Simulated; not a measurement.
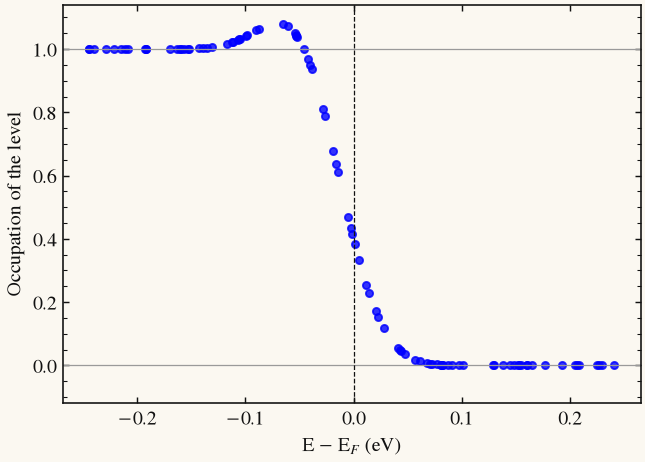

Occupations of the one-electron levels of the k mesh against their energy, from a run on YZr, space group P-6m2, 2 atoms in the cell, with the program.

Q: Name the smearing function and its width.

A: cold (Marzari-Vanderbilt) smearing with a width of 0.05 eV. The occupations overshoot 1 below the Fermi level (up to 1.08) but never turn negative, and they are not symmetric about it.

Timing: the run behind this (2 atoms in its input) took 1.8 min on one thread of Arm Neoverse N1. The host was shared with other jobs. The program was a development build.
